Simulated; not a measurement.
## A Hubbard U under G0W0: VBiO4 (I4_1/a)

How do the start's gap and the G0W0 gap of VBiO4 (I4_1/a) follow the U on V d?

Calculated with an electronic-structure code; G0W0 on a series of starts, plane waves, PAW.

### 1. The starting structure

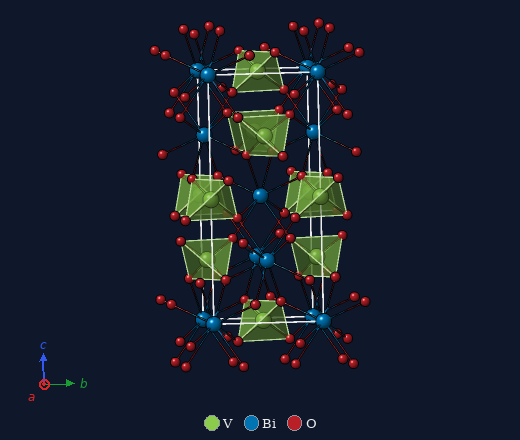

The cell as given, slightly off an axis (vanadium green, bismuth blue, oxygen red). This picture shows the conventional cell, with its axes. Some periodic images of atoms are drawn too.

The cell and positions are those that the Materials Project relaxed with its own functionals (PBE, PBE+U or r2SCAN), kept fixed. Spin-orbit coupling is left out unless a step names it.

### 2. Start PBE

G0W0 replaces the xc potential by the self-energy, built once from these orbitals. Only a window of levels is corrected, while the sums run over the empty bands that the input names. This step takes PAW set soft_1 files.

This step: G0W0 on PBE, plane waves, PAW; PAW set soft_1.

File input.yaml:

```yaml
crystal:
  lattice:
    - [-2.56105292, 2.56105292, 5.7960647]
    - [2.56105292, -2.56105292, 5.7960647]
    - [2.56105292, 2.56105292, -5.7960647]
  atoms:
    - { symbol: V, position: [0.5, 0.5, 0.0] }
    - { symbol: V, position: [0.25, 0.75, 0.5] }
    - { symbol: Bi, position: [0.0, 0.0, 0.0] }
    - { symbol: Bi, position: [0.75, 0.25, 0.5] }
    - { symbol: O, position: [0.17085109, 0.56190276, 0.89100626] }
    - { symbol: O, position: [0.31190276, 0.9208965, 0.89105167] }
    - { symbol: O, position: [0.02984483, 0.42085109, 0.10894833] }
    - { symbol: O, position: [0.6708965, 0.27984483, 0.10899374] }
    - { symbol: O, position: [0.0791035, 0.97015517, 0.39100626] }
    - { symbol: O, position: [0.72015517, 0.82914891, 0.39105167] }
    - { symbol: O, position: [0.57914891, 0.68809724, 0.60899374] }
    - { symbol: O, position: [0.43809724, 0.3291035, 0.60894833] }
kpoints:
  mp_grid: { grid: [4, 4, 4] }
hamiltonian:
  xc: pbe
  pseudopotentials: { kind: paw, paw: { folder: soft_1 } }
scf:
  occupations: { method: fixed }
gw:
  n_empty_bands: 634
  ecut_chi: 150.0
  qp_bands: [v4, c4]
  qp_kpoints: band_edges
  screening: { model: contour_deformation }
```

Started as:

```bash
$ dft run input.yaml --threads 3 --pin off --max-ram 92160MiB --backend cuda --events-out ev --progress --plain --runs-dir out --devices 1 --max-vram 13GiB
```

Numbers of over 12 decimals in the logs are rounded to 6 here.

The program printed:

```text
GPUs: using 1 of 1 available (devices: 1).
Engine: dft, x86_64-unknown-linux-gnu
Pseudopotentials: kind: paw
Pseudopotential: V, paw, valence charge 13, recommended cutoff 420 eV (normal), soft_1/V.paw
Pseudopotential: Bi, paw, valence charge 15, recommended cutoff 420 eV (normal), soft_1/Bi.paw
Pseudopotential: O, paw, valence charge 6, recommended cutoff 420 eV (normal), soft_1/O.paw
Functional definition: PBE
  parameter kappa = 0.804
  parameter beta = 0.066725
  exchange = pbe_x(kappa = kappa, mu = beta*pi^2/3)
  correlation = pbe_c(beta = beta)
device memory: the entry about to start is reckoned to put 4.2 GiB on a device that reports 46.8 GiB free (of which the cap on the GPU budget leaves the run 13.0 GiB)
GPU FFT provider: cuFFT
GPU libraries: cuBLAS 13.8.2, cuFFT 12.4.0, cuSOLVER 12.3.4
Crystal: 12 atoms, lattice volume = 152.065 Å³
Basis set: ecut = 420 eV, 2995 PW (Γ)
Bands: 64, of which v1, the nominal top of the filled ones, is band 52 counted from 1 (51 counted from 0)
Symmetry: 8 space group operations
Space group: I41/a (ITA 88), of the structure as read, at distance tolerance 5.3e-5 Å
k-points: 14 of 64
Non-local potential: V, projectors of the file, l = 0: 3, l = 1: 2, l = 2: 3, l = 3: 1
Non-local potential: Bi, projectors of the file, l = 0: 2, l = 1: 2, l = 2: 2, l = 3: 1
Non-local potential: O, projectors of the file, l = 0: 2, l = 1: 2, l = 2: 1
PAW form: soft (Blöchl's): semilocal exchange-correlation on the pseudo side does not see the compensation charge
PAW one-centre angular grid: V, 590 points (default); XC on 64 Gauss nodes
PAW one-centre angular grid: Bi, 590 points (default); XC on 64 Gauss nodes
PAW one-centre angular grid: O, 110 points (default); XC on 64 Gauss nodes
Initial density: superposition of atomic densities (chi_scale 0.1, normalization cell, long waves kept (reshape's long-wave potential 0.01 eV rms))
Initial wavefunctions: pseudopotential atomic-orbital guess
GPU buffer pool allocated for 110592 grid points (all kernels)
GPU transforms: local potential and band sums: pruned to the plane-wave sphere, on 45×45×45
Functional: x = pbe(κ = 0.804, μ = 0.219515), c = pbe(β = 0.066725)
SCF iter   1: F=—  HF=-35169.242722 eV  |F-HF|=—  |Δ(HF+E_count)|=         —  Δρ=7.90e-2  dr2=1.66e1  ethr=3.10e-3  ⟨swp⟩=4.0  Hψ=2631  notcnv=0  defer=110
preconditioner: auto → Resta (q_TF=auto, 2.561 Å⁻¹)  ε∞=5.5  [insulator: Δε(μ)=1.398 eV  Ē_g=13.342 eV  n_scr=36 (ndim 8)  ℏωp=28.2 eV  f_vac=0.000  ε∞_Penn≈5.5]
SCF iter   2: F=—  HF=-35167.738403 eV  |F-HF|=—  |Δ(HF+E_count)|=    1.50e0  Δρ=7.33e-2  dr2=8.02e0  ethr=3.10e-3  ⟨swp⟩=3.0  Hψ=2186  notcnv=0  defer=122
SCF iter   3: F=—  HF=-35166.701474 eV  |F-HF|=—  |Δ(HF+E_count)|=    1.04e0  Δρ=3.51e-2  dr2=2.36e0  ethr=3.10e-3  ⟨swp⟩=2.8  Hψ=1697  notcnv=0  defer=125
SCF iter   4: F=—  HF=-35166.499087 eV  |F-HF|=—  |Δ(HF+E_count)|=   2.02e-1  Δρ=1.47e-2  dr2=4.10e-1  ethr=2.27e-3  ⟨swp⟩=2.0  Hψ=1052  notcnv=0  defer=136
SCF iter   5: F=—  HF=-35166.488908 eV  |F-HF|=—  |Δ(HF+E_count)|=   1.02e-2  Δρ=4.23e-3  dr2=2.98e-2  ethr=3.94e-4  ⟨swp⟩=2.0  Hψ=1136  notcnv=0  defer=138
SCF iter   6: F=—  HF=-35166.497843 eV  |F-HF|=—  |Δ(HF+E_count)|=   8.93e-3  Δρ=7.49e-4  dr2=1.18e-3  ethr=2.87e-5  ⟨swp⟩=2.0  Hψ=1161  notcnv=0  defer=140
SCF iter   7: F=—  HF=-35166.499102 eV  |F-HF|=—  |Δ(HF+E_count)|=   1.26e-3  Δρ=2.31e-4  dr2=1.13e-4  ethr=1.14e-6  ⟨swp⟩=2.0  Hψ=1267  notcnv=0  defer=139
SCF iter   8: F=—  HF=-35166.499149 eV  |F-HF|=—  |Δ(HF+E_count)|=   4.67e-5  Δρ=7.53e-5  dr2=1.08e-5  ethr=1.08e-7  ⟨swp⟩=2.0  Hψ=1155  notcnv=0  defer=100
SCF iter   9: F=—  HF=-35166.499152 eV  |F-HF|=—  |Δ(HF+E_count)|=   3.15e-6  Δρ=1.63e-5  dr2=4.92e-7  ethr=1.03e-8  ⟨swp⟩=2.1  Hψ=1126  notcnv=0  defer=95
SCF iter  10: F=-35166.499152 eV  HF=-35166.499152 eV  |F-HF|=1.86e-8  |Δ(HF+E_count)|=   2.33e-7  Δρ=4.03e-6  dr2=2.95e-8  ethr=9.62e-11  ⟨swp⟩=9.2  Hψ=3044  notcnv=0
SCF 1 converged in 10 iterations: F = -35166.499152 eV  dr2 = 2.95e-8
[...]
device memory: the entry about to start is reckoned to put 5.3 GiB (of the 5.3 GiB reckoned in all, the device holds 0.1 GiB already) on a device that reports 43.3 GiB free (of which the cap on the GPU budget leaves the run 12.9 GiB)
NSCF: frozen V_eff on 14 k-points
[...]
device memory: the entry about to start is reckoned to put 6.1 GiB on a device that reports 48.2 GiB free (of which the cap on the GPU budget leaves the run 13.0 GiB)
NSCF: frozen V_eff on 14 k-points
G₀W₀ screening: q 1/14
[... further progress lines ...]
device memory: the entry about to start is reckoned to put 1.3 GiB on a device that reports 27.2 GiB free (of which the cap on the GPU budget leaves the run 13.0 GiB)
NSCF: frozen V_eff on 1 k-points
device memory: the entry about to start is reckoned to put 1.3 GiB on a device that reports 27.2 GiB free (of which the cap on the GPU budget leaves the run 13.0 GiB)
NSCF: frozen V_eff on 1 k-points
SCF converged after 10 iterations
Free energy (F): -35166.499152 eV
Harris-Foulkes:  -35166.499152 eV  (|F-HF|=1.86e-8)
Internal energy: -35166.499152 eV  (E = F + TS)
E sigma→0 (E₀):  -35166.499152 eV
Fermi energy:    8.798492 eV
--- Per-component energies (eV) ---
  E_band       = -668.444450
  E_kinetic    = 2434.352175
  E_local      = -7668.920680  (includes V_loc(G=0)·N_el)
  E_nonlocal   = 1393.957771
  E_hartree    = 2898.160599
  E_xc         = -1109.836961
  E_vxc        = -1287.635002  (∫ρ·V_xc dr)
  E_paw        = -24863.627770  (= ΣΔE_a)
  E_vpaw       = -1336.521285  (= ΣTr[D̂ρ^β])
  E_aug_tail   = 0.008582  (compensation charges beyond the density's cutoff)
  E_ewald      = -8250.592868
  E_smearing   = -0.000000  (= −TS)
  E_closure    = -0.000000  (closes the sum)
  Σ components = -35166.499152   (vs F -35166.499152, Δ=0.00e0)
--- Band table (eV; the first three rows and the last of 14) ---
  k-point 0: bands = [... 48 lower, 7.8973, 8.1675, 8.1675, 8.3826, 11.2350, 11.6956, 11.9455, 12.2137, ... 8 higher]
  k-point 1: bands = [... 48 lower, 7.7335, 7.8526, 8.2473, 8.7475, 11.4027, 11.4819, 11.5959, 11.9156, ... 8 higher]
  k-point 2: bands = [... 48 lower, 7.9235, 7.9235, 8.5614, 8.5614, 11.6199, 11.6199, 11.8655, 11.8655, ... 8 higher]
  k-point 13: bands = [... 48 lower, 7.8879, 7.8879, 8.1049, 8.1049, 11.7739, 11.7739, 11.8534, 11.8534, ... 8 higher]
--- G₀W₀: contour deformation, 7 samples at zero and on the imaginary axis and 1 off it, 64 q-points, 634 empty bands' worth ---
  eigenvalues of the whole cell's RPA ε∞ on this k-mesh (on a slab, of 1 + 4πα/V) = 6.0607, 7.2644, 7.2644; static W/v taken at q = 0 is 0.144319
  bands read: the sum over 686 bands ends inside a degenerate multiplet in 1 slot, whose members it reads at an even weight; the widest, k=0: bands 686 to 687 (counted from 1) at 1/2 each
  gw.qp_kpoints: band_edges: 14 of 14 stored k-points solved, in 1 pass; an edge of the gap read off the rows below is read off those points alone
    ik  band        ε_KS         Σx   Σc(E_QP)       V_xc       Z   E_QP_lin       E_QP  E_QP is
     0    49      7.8973   -23.7982     3.1590   -20.3640  0.7206     7.6205     7.6221  root
     0    50      8.1675   -25.6311     4.7052   -20.5799  0.7058     7.8188     7.8215  root
     0    51      8.1675   -25.6311     4.7052   -20.5799  0.7058     7.8188     7.8215  root
     0    52      8.3826   -25.8368     4.1897   -21.3616  0.7180     8.0955     8.0971  root
     0    53     11.2350   -15.9519    -6.0089   -23.0568  0.7186    12.3573    12.3309  root
     0    54     11.6956   -16.6054    -6.0226   -23.7569  0.7124    12.8552    12.8245  root
     0    55     11.9455   -17.2094    -6.5317   -24.8968  0.6806    13.1495    13.1011  root
     0    56     12.2137   -17.4396    -6.4186   -24.9346  0.6792    13.3402    13.2900  root
     1    49      7.7335   -25.2343     4.7345   -20.1320  0.7003     7.3624     7.3658  root
     1    50      7.8526   -25.5543     4.8049   -20.3896  0.7016     7.4897     7.4929  root
     1    51      8.2473   -25.8204     4.6425   -20.8574  0.7073     7.9245     7.9267  root
     1    52      8.7475   -24.1864     2.8997   -21.0594  0.7328     8.5193     8.5201  root
     1    53     11.4027   -15.8116    -5.9610   -22.8357  0.7199    12.4914    12.4658  root
     1    54     11.4819   -16.6560    -5.9364   -23.6584  0.7059    12.5771    12.5480  root
[...]
13    52      8.1049   -25.6322     4.6697   -20.6261  0.7040     7.7659     7.7685  root
    13    53     11.7739   -17.0069    -6.3915   -24.5359  0.6903    12.9524    12.9114  root
    13    54     11.7739   -17.0069    -6.3915   -24.5359  0.6903    12.9524    12.9114  root
    13    55     11.8534   -16.8140    -6.2943   -24.2603  0.6989    13.0425    13.0054  root
    13    56     11.8534   -16.8140    -6.2943   -24.2603  0.6989    13.0425    13.0054  root
```

Run time: 82 s. Hardware: 1 × NVIDIA H100 80GB HBM3 (shared by 6 runs) with 3 threads of AMD EPYC 7R13 (Zen 3), shared host; peak memory 2.6 GiB.

In the SCF lines HF is the Harris–Foulkes energy and dr2 the Hartree energy of the density residual, in eV; the loop may stop once dr2 is under the threshold and the program's other checks hold. Hψ counts applications of the Hamiltonian.

Numbers from this step:

| Property | Result |
| --- | --- |
| bands summed | 686 |
| RPA ε∞ on this mesh (eigenvalues) | 6.061, 7.264, 7.264 |
| plane waves in the screening matrix | 615 |
| q-points in the mesh | 64 |
| G0W0 gap on the mesh | 3.532 eV |
| k of the valence top | 0, 0.25, 0.25 |
| k of the conduction bottom | 0, -0.5, 0 |
| starting gap on the mesh | 2.217 eV |
| Z at the valence top | 0.7335 |
| Z at the conduction bottom | 0.7155 |
| least direct G0W0 gap on the computed points | 3.534 eV |

The gap on the mesh goes from 2.22 eV to 3.53 eV, a correction of +1.32 eV. Between the two edge states, bare exchange in place of the xc potential would open the gap by 10.53 eV, and correlation takes back 9.22 eV.

### 3. Start PBE+U(V-d,2)

A Hubbard term shifts the chosen shell in the start, and with it the screening and the orbitals.

This step: G0W0 on PBE+U, plane waves, PAW; PAW set soft_1.

Edit input.yaml of step 2 so:

```diff
@@ -22,2 +22,5 @@
   xc: pbe
+  hubbard:
+    projectors: ortho-atomic
+    sites: [{ species: V, l: d, u_eff: 2.0 }]
   pseudopotentials: { kind: paw, paw: { folder: soft_1 } }
```

The program printed:

```text
GPUs: using 1 of 1 available (devices: 1).
[...]
GPU FFT provider: cuFFT
GPU libraries: cuBLAS 13.8.2, cuFFT 12.4.0, cuSOLVER 12.3.4
Crystal: 12 atoms, lattice volume = 152.065 Å³
Basis set: ecut = 420 eV, 2995 PW (Γ)
Bands: 64, of which v1, the nominal top of the filled ones, is band 52 counted from 1 (51 counted from 0)
[... 1 set-up line left out ...]
[...]
k-points: 14 of 64
[...]
GPU buffer pool allocated for 110592 grid points (all kernels)
[...]
SCF iter   1: F=—  HF=-35164.446919 eV  |F-HF|=—  |Δ(HF+E_count)|=         —  Δρ=6.99e-2  dr2=1.22e1  ethr=3.10e-3  ⟨swp⟩=4.0  Hψ=2635  notcnv=0  defer=110
[...]
SCF iter  11: F=-35162.154700 eV  HF=-35162.154700 eV  |F-HF|=1.33e-9  |Δ(HF+E_count)|=   9.17e-9  Δρ=1.39e-6  dr2=2.71e-9  ethr=9.62e-11  ⟨swp⟩=8.2  Hψ=2939  notcnv=0
SCF 1 converged in 11 iterations: F = -35162.154700 eV  dr2 = 2.71e-9
[...]
Occupation matrices written to <dir>
[...]
0    49      7.9543   -23.7820     3.1319   -20.3225  0.7228     7.6246     7.6267  root
     0    50      8.2016   -25.6483     4.7173   -20.5666  0.7074     7.8342     7.8371  root
     0    51      8.2016   -25.6483     4.7173   -20.5666  0.7074     7.8342     7.8371  root
     0    52      8.4151   -25.8527     4.2029   -21.3518  0.7193     8.1153     8.1170  root
     0    53     11.3259   -15.8873    -6.0441   -22.8511  0.7181    12.2632    12.2456  root
     0    54     11.7784   -16.5258    -6.0431   -23.5304  0.7125    12.7607    12.7398  root
     0    55     12.0505   -17.1156    -6.5700   -24.6658  0.6804    13.0621    13.0307  root
     0    56     12.2925   -17.3307    -6.4639   -24.7308  0.6799    13.2618    13.2287  root
[...]
13    53     11.8714   -16.9018    -6.4350   -24.3003  0.6903    12.8620    12.8350  root
    13    54     11.8714   -16.9018    -6.4350   -24.3003  0.6903    12.8620    12.8350  root
    13    55     11.9237   -16.7321    -6.3229   -24.0509  0.6990    12.9452    12.9195  root
    13    56     11.9237   -16.7321    -6.3229   -24.0509  0.6990    12.9452    12.9195  root
[key lines of the parts left out:]
SCF converged after 11 iterations
Free energy (F): -35162.154700 eV
Fermi energy:    8.835479 eV
```

Wall time 2 min (1 × NVIDIA H100 80GB HBM3 (shared by 6 runs) with 3 threads); peak memory 2.7 GiB; 3.4 min of CPU time.

This step gave:

```
bands summed                                 : 686
RPA ε∞ on this mesh (eigenvalues)            : 5.999, 7.130, 7.130
plane waves in the screening matrix          : 615
q-points in the mesh                         : 64
G0W0 gap on the mesh                         : 3.424 eV
k of the valence top                         : 0, 0.25, 0.25
k of the conduction bottom                   : 0.25, -0.25, 0.25
starting gap on the mesh                     : 2.286 eV
Z at the valence top                         : 0.7349
Z at the conduction bottom                   : 0.7152
least direct G0W0 gap on the computed points : 3.424 eV
```

Against the run with 4×4×4 mesh, 634 empty bands, screening to 150 eV, PAW set soft_1 files on PBE, the gap moves by −0.11 eV, while the start moved by +0.07 eV.

### 4. Start PBE+U(V-d,6)

Edit input.yaml of step 3 so:

```diff
@@ -24,3 +24,3 @@
     projectors: ortho-atomic
-    sites: [{ species: V, l: d, u_eff: 2.0 }]
+    sites: [{ species: V, l: d, u_eff: 6.0 }]
   pseudopotentials: { kind: paw, paw: { folder: soft_1 } }
```

The program printed:

```text
GPUs: using 1 of 1 available (devices: 1).
[...]
GPU FFT provider: cuFFT
GPU libraries: cuBLAS 13.8.2, cuFFT 12.4.0, cuSOLVER 12.3.4
Crystal: 12 atoms, lattice volume = 152.065 Å³
Basis set: ecut = 420 eV, 2995 PW (Γ)
Bands: 64, of which v1, the nominal top of the filled ones, is band 52 counted from 1 (51 counted from 0)
[... 1 set-up line left out ...]
[...]
k-points: 14 of 64
[...]
0    56     12.5159   -17.0115    -6.6278   -24.2027  0.6816    13.0885    13.0792  root
[...]
13    53     12.1084   -16.5144    -6.4190   -23.5508  0.6996    12.7342    12.7257  root
    13    54     12.1084   -16.5144    -6.4190   -23.5508  0.6996    12.7342    12.7257  root
    13    55     12.1430   -16.5874    -6.5736   -23.6763  0.6905    12.6648    12.6582  root
    13    56     12.1430   -16.5874    -6.5736   -23.6763  0.6905    12.6648    12.6582  root
[key lines of the parts left out:]
SCF converged after 10 iterations
Free energy (F): -35153.599177 eV
Fermi energy:    8.915192 eV
```

Run time: 1.9 min. Hardware: 1 × NVIDIA H100 80GB HBM3 (shared by 6 runs) with 3 threads; peak memory 2.7 GiB; 3.2 min of CPU time.

This step gave:

| Property | Result |
| --- | --- |
| bands summed | 686 |
| RPA ε∞ on this mesh (eigenvalues) | 5.860, 6.818, 6.818 |
| plane waves in the screening matrix | 615 |
| G0W0 gap on the mesh | 3.190 eV |
| k of the valence top | 0.25, -0.25, 0.25 |
| k of the conduction bottom | 0.25, -0.25, 0.25 |
| starting gap on the mesh | 2.498 eV |
| least direct G0W0 gap on the computed points | 3.190 eV |

Against the run with 4×4×4 mesh, 634 empty bands, screening to 150 eV, PAW set soft_1 files on PBE+U(V-d,2), the gap moves by −0.23 eV, while the start moved by +0.21 eV.

### 5. Start PBE+U(V-d,8)

Edit input.yaml of step 4 so:

```diff
@@ -24,3 +24,3 @@
     projectors: ortho-atomic
-    sites: [{ species: V, l: d, u_eff: 6.0 }]
+    sites: [{ species: V, l: d, u_eff: 8.0 }]
   pseudopotentials: { kind: paw, paw: { folder: soft_1 } }
```

The program printed:

```text
GPUs: using 1 of 1 available (devices: 1).
[...]
GPU FFT provider: cuFFT
GPU libraries: cuBLAS 13.8.2, cuFFT 12.4.0, cuSOLVER 12.3.4
Crystal: 12 atoms, lattice volume = 152.065 Å³
Basis set: ecut = 420 eV, 2995 PW (Γ)
Bands: 64, of which v1, the nominal top of the filled ones, is band 52 counted from 1 (51 counted from 0)
[... 1 set-up line left out ...]
[...]
k-points: 14 of 64
[...]
0    56     12.6886   -16.7675    -6.7644   -23.8361  0.6826    12.9952    12.9928  root
[...]
13    53     12.2416   -16.3536    -6.4771   -23.2106  0.7005    12.6245    12.6214  root
    13    54     12.2416   -16.3536    -6.4771   -23.2106  0.7005    12.6245    12.6214  root
    13    55     12.3480   -16.3536    -6.6953   -23.2632  0.6907    12.5634    12.5623  root
    13    56     12.3480   -16.3536    -6.6953   -23.2632  0.6907    12.5634    12.5623  root
[key lines of the parts left out:]
SCF converged after 10 iterations
Free energy (F): -35149.403290 eV
Fermi energy:    8.958055 eV
```

The job ended after 2.5 min (1 × NVIDIA H100 80GB HBM3 (shared by 6 runs) with 3 threads; peak memory 2.6 GiB).

Numbers from this step:

* bands summed: 686
* RPA ε∞ on this mesh (eigenvalues): 5.783, 6.639, 6.639
* plane waves in the screening matrix: 615
* G0W0 gap on the mesh: 3.074 eV
* k of the valence top: 0.25, -0.25, 0.25
* k of the conduction bottom: 0, -0.5, 0
* starting gap on the mesh: 2.668 eV
* least direct G0W0 gap on the computed points: 3.075 eV

Against the run with 4×4×4 mesh, 634 empty bands, screening to 150 eV, PAW set soft_1 files on PBE+U(V-d,6), the gap moves by −0.12 eV, while the start moved by +0.17 eV.

### 6. The series

All with 4×4×4 mesh, 634 empty bands, screening to 150 eV, PAW set soft_1 files. Times are wall times on 1 × NVIDIA H100 80GB HBM3 (shared by 6 runs) with 3 threads of AMD EPYC 7R13 (Zen 3), shared host, good to a factor of about two.

| U on V d (eV) | starting gap (eV) | G0W0 gap (eV) | shift (eV) | mean RPA ε∞ | time |
| --- | --- | --- | --- | --- | --- |
| 0 | 2.22 | 3.53 | +1.32 | 6.86 | 82 s |
| 2 | 2.29 | 3.42 | +1.14 | 6.75 | 2 min |
| 6 | 2.50 | 3.19 | +0.69 | 6.50 | 1.9 min |
| 8 | 2.67 | 3.07 | +0.41 | 6.35 | 2.5 min |

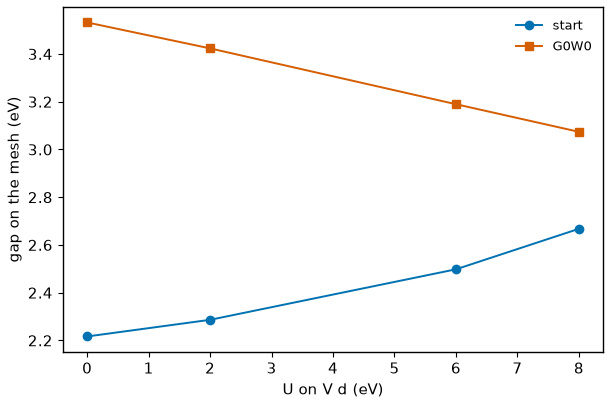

Starting and G0W0 gaps against the U on V d.

### 7. Results

| Property | Result |
| --- | --- |
| PBE | start 2.22 eV, G0W0 3.53 eV |
| PBE+U(V-d,2) | start 2.29 eV, G0W0 3.42 eV |
| PBE+U(V-d,6) | start 2.50 eV, G0W0 3.19 eV |
| PBE+U(V-d,8) | start 2.67 eV, G0W0 3.07 eV |
| known limits | not at the basis limit; no spin polarisation; d states lean on the start; no spin-orbit coupling |

In words: From 0 to 8 eV the starting gap changes by +0.45 eV and the G0W0 gap by −0.46 eV, while the mean ε∞ goes from 6.86 to 6.35. The correction stays positive over the whole series, so no start here reproduces itself. Bands and cutoff are finite, so the gap is not at the basis limit. The miss can reach some tenths of an eV and take either sign; the mesh is an error of its own. Where an edge is built on 6p states of lead, bismuth or thallium, scalar-relativistic gaps usually stand too wide, by a few tenths to over one eV. The runs have no spin polarisation. For a closed low-spin shell that is the natural state; where a d or f shell is open it is a constraint, and the gap is then not the crystal's own. With d states at the gap, one-shot GW leans hard on its start. The many-body steps are scalar-relativistic: spin-orbit coupling is not in them.

[Paths, hosts, dates, memory and timing lines, banners, echoed tables and standing remarks are left out of the program output.]

[Logs are printed without paths, hosts, clocks, repeated set-up lines and the standing remarks that a program may print on its own settings, such as how far it seeks lower states.]

[Runs of the session that timed out or met a known fault of the program may be left out.]

[Cells called generated may have been cut or substituted from an entry of the Crystallography Open Database or the Materials Project.]

[Hosts, paths, dates, database ids (printed as entryN), source tags and the programs' standing remarks are cut or masked in the printed files.]
